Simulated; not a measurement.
Si: single-point calculation

- system: Si (P6₃/mmc, 4 atoms in the cell)
- method: DFT, PBE, plane waves, PAW, no spin polarisation

The structure derives from a Materials Project entry. Some settings of this run were made unusual or wrong on purpose.

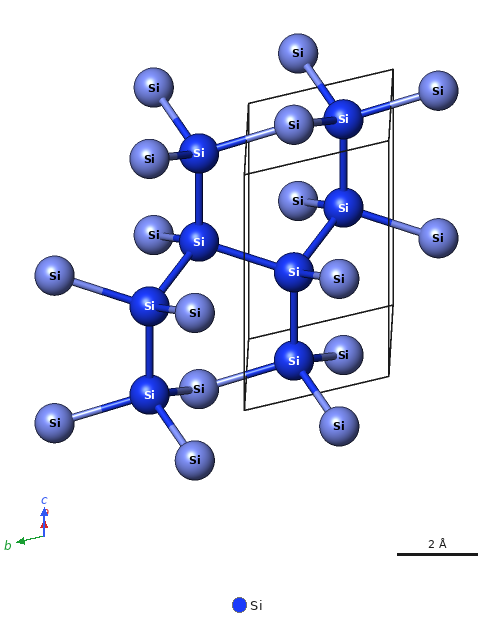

*The structure (ball-and-stick view of the cell of the calculation, repeated 1 × 2 × 1, seen at an oblique angle; neighbours outside the cell are drawn fainter).*

Near neighbours in the crystal (not all of them lie inside the picture): Si has 4 Si at 2.48 to 2.54 Å.

## Outcome

```json
{"quantity": "outcome", "value": "converged"}
{"quantity": "space group (tolerance 0.01 Å)", "value": "P6₃/mmc (194)"}
{"quantity": "electrons treated", "value": "16"}
{"quantity": "free energy", "value": "−2544.6435 eV"}
{"quantity": "Fermi energy", "value": "4.368 eV"}
{"quantity": "gap on the k-point mesh", "value": "0.17 eV"}
{"quantity": "pressure", "value": "−6.56 GPa"}
{"quantity": "largest force (length of the vector)", "value": "0.164 eV/Å"}
{"quantity": "hardware", "value": "2 threads of Intel Xeon @ 2.70GHz, 189 GiB of memory available, shared host"}
{"quantity": "wall time", "value": "4.8 s (CPU time 8.9 s)"}
{"quantity": "peak memory", "value": "0.44 GiB"}
```

## Diagnosis

The input was spoiled on purpose: a smearing of electronvolts (`scf.occupations`). So wide a smearing fills empty bands and washes out gaps and moments. The program still converged, but the numbers can't be taken as results for the intended system.

## The input
```yaml
crystal:
  lattice:
    - [4.1593830907, 0.0, 0.0]
    - [-2.0796915454, 3.6021314206, 0.0]
    - [0.0, 0.0, 6.61962361]
  atoms:
    - { symbol: Si, position: [0.3333333333, 0.6666666667, 0.0629309399] }
    - { symbol: Si, position: [0.6666666667, 0.3333333333, 0.5629309399] }
    - { symbol: Si, position: [0.3333333333, 0.6666666667, 0.4370690601] }
    - { symbol: Si, position: [0.6666666667, 0.3333333333, 0.9370690601] }
basis:
  ecutwfc: 420
kpoints:
  mp_grid: { grid: [12, 12, 6] }
hamiltonian:
  xc: pbe
scf:
  occupations: { method: fermi_dirac, width: 1.0 }
  max_iter: 75
output:
  forces: true
  eigenvalues: true
  stress: true
```

Run as:
```bash
dft run input.yaml --threads 2 --pin off --max-ram 5120MiB --backend cpu --events-out ev --progress --plain --runs-dir out
```

## The program's output
```
band count auto-derived: 22 (N_el = 16.0; filled up to band 8; 12 by the electrons, moments and atoms)
Engine: dft, x86_64-unknown-linux-gnu
Pseudopotentials: kind: paw
Pseudopotential: Si, paw, valence charge 4, recommended cutoff 420 eV (normal), Si.paw
Functional definition: PBE
  parameter kappa = 0.804
  parameter beta = 0.06672455060314922
  exchange = pbe_x(kappa = kappa, mu = beta*pi^2/3)
  correlation = pbe_c(beta = beta)
Crystal: 4 atoms, lattice volume = 99.179 Å³
Basis set: ecut = 420 eV, 1913 PW (Γ), exchange–correlation on 60×60×90 points (8 copies of the dense FFT grid, shifted against one another)
Bands: 22, of which v1, the nominal top of the filled ones, is band 8 counted from 1 (7 counted from 0)
Symmetry: 24 space group operations
Space group: P63/mmc (ITA 194), of the structure as read, at distance tolerance 4.6e-5 Å
k-points: 76 of 864
Non-local potential: Si, projectors of the file, l = 0: 2, l = 1: 2, l = 2: 2
PAW form: soft (Blöchl's): semilocal exchange-correlation on the pseudo side does not see the compensation charge
PAW one-centre angular grid: Si, 110 points (default); XC on 64 Gauss nodes
Initial density: superposition of atomic densities (neutral atoms: chi_scale 0, normalization atom), corrected by the library's trained network
Initial wavefunctions: pseudopotential atomic-orbital guess
Functional: x = pbe(κ = 0.804, μ = 0.2195149727645171), c = pbe(β = 0.06672455060314922)
SCF iter   1: F=—  HF=-2544.654264 eV  |F-HF|=—  |Δ(HF+E_count)|=         —  Δρ=8.03e-3  dr2=7.71e-2  ethr=1.77e-3  ⟨swp⟩=5.5  Hψ=9240  notcnv=0
preconditioner: auto → Kerker (q_TF=auto, 2.013 Å⁻¹)  [metal: Δε(μ)=0.138 eV  Ē_g=10.598 eV  σ=1.000 eV  W_gap=0.03  n_scr=22 (ndim 8)  ℏωp=14.9 eV  f_vac=0.000  D(μ)=1.67/eV (n_scr^D=8)]
SCF iter   2: F=—  HF=-2544.646031 eV  |F-HF|=—  |Δ(HF+E_count)|=   8.23e-3  Δρ=4.82e-3  dr2=3.23e-2  ethr=4.82e-4  ⟨swp⟩=1.0  Hψ=2280  notcnv=0
SCF iter   3: F=—  HF=-2544.642030 eV  |F-HF|=—  |Δ(HF+E_count)|=   4.00e-3  Δρ=7.51e-4  dr2=1.25e-3  ethr=2.02e-4  ⟨swp⟩=1.0  Hψ=1672  notcnv=0
SCF iter   4: F=—  HF=-2544.643430 eV  |F-HF|=—  |Δ(HF+E_count)|=   1.40e-3  Δρ=3.48e-4  dr2=9.64e-5  ethr=7.79e-6  ⟨swp⟩=2.0  Hψ=3081  notcnv=0
SCF iter   5: F=—  HF=-2544.643457 eV  |F-HF|=—  |Δ(HF+E_count)|=   2.73e-5  Δρ=4.37e-5  dr2=3.21e-6  ethr=6.02e-7  ⟨swp⟩=2.3  Hψ=2911  notcnv=0
SCF iter   6: F=—  HF=-2544.643464 eV  |F-HF|=—  |Δ(HF+E_count)|=   6.70e-6  Δρ=1.39e-5  dr2=3.11e-7  ethr=2.01e-8  ⟨swp⟩=2.1  Hψ=3212  notcnv=0
SCF iter   7: F=-2544.643464 eV  HF=-2544.643464 eV  |F-HF|=6.88e-9  |Δ(HF+E_count)|=   4.35e-7  Δρ=2.05e-6  dr2=5.29e-9  ethr=6.25e-10  ⟨swp⟩=6.8  Hψ=7958  notcnv=0
SCF 1 converged in 7 iterations: F = -2544.643464 eV  dr2 = 5.29e-9
  greatest PAW one-centre occupation: 0.648 electrons in one spin orbital (limit 2), on the Si atom at site 3 (counted from 0), in its partial waves of l = 0
SCF converged after 7 iterations
Free energy (F): -2544.643464 eV
Harris-Foulkes:  -2544.643464 eV  (|F-HF|=6.88e-9)
Internal energy: -2538.743414 eV  (E = F + TS)
E sigma→0 (E₀):  -2541.693439 eV
Entropy (-TS):   -5.900050 eV (-1475.012 meV/atom)
Fermi energy:    4.368174 eV
--- Per-component energies (eV) ---
  E_band       = -2.967385
  E_kinetic    = 151.399308
  E_local      = -136.328859  (includes V_loc(G=0)·N_el)
  E_nonlocal   = 100.959135
  E_hartree    = 34.233991
  E_xc         = -215.009769
  E_vxc        = -179.245895  (∫ρ·V_xc dr)
  E_paw        = -2049.220274  (= ΣΔE_a)
  E_vpaw       = -8.219012  (= ΣTr[D̂ρ^β])
  E_aug_tail   = 0.000027  (compensation charges beyond the density's cutoff)
  E_ewald      = -424.776973
  E_smearing   = -5.900050  (= −TS)
  E_closure    = -0.000000  (closes the sum)
  Σ components = -2544.643464   (vs F -2544.643464, Δ=0.00e0)
--- Forces (eV/Å), atoms counted from 1 ---
  atom   1  Si    -0.00000000    -0.00000000    -0.16437678
  atom   2  Si    -0.00000000     0.00000000    -0.16437678
  atom   3  Si     0.00000000    -0.00000000     0.16437678
  atom   4  Si    -0.00000000     0.00000000     0.16437678
  max |Σ_I F_I| component: 1.45e-17 eV/Å
--- Stress (GPa, compression-positive) ---
       -7.260635      -0.000000       0.000000
       -0.000000      -7.260635       0.000000
        0.000000       0.000000      -5.163578
  P = ⅓ Tr σ = -6.5616 GPa (-65.616 kbar)
--- Band table (eV; the first three rows and the last of 76) ---
  k-point 0: bands = ["-6.5477", "-4.5125", "-2.1306", "2.8818", "2.8818", "3.9935", "4.2686", "4.2686", "4.4344", "5.2952", "6.1874", "6.1874", "7.1221", "8.2514", "8.2514", "10.2115", "10.2115", "10.9272", "12.5170", "12.5170", "12.6897", "13.3621"]
  k-point 1: bands = ["-6.4674", "-4.7993", "-1.6997", "2.9452", "2.9452", "3.1093", "4.1149", "4.1149", "4.5262", "5.8479", "6.3401", "6.3401", "7.2000", "8.0679", "8.0679", "10.4446", "10.4446", "11.0981", "12.4425", "12.7850", "12.7850", "13.1121"]
  k-point 2: bands = ["-6.2294", "-5.3386", "-0.7334", "1.7800", "3.1308", "3.1308", "3.7775", "3.7775", "4.7966", "5.7180", "6.7003", "6.7003", "7.6422", "7.6422", "8.1556", "11.0220", "11.1058", "11.1058", "11.4636", "12.5241", "13.0039", "13.0039"]
  k-point 75: bands = ["-3.8924", "-3.8924", "-2.4339", "-2.4339", "0.8138", "0.8138", "2.7022", "2.7022", "5.8619", "5.8619", "8.2135", "8.2135", "9.2570", "9.2570", "10.1175", "10.1175", "10.4054", "10.4054", "14.9200", "14.9200", "15.1892", "15.1892"]
```
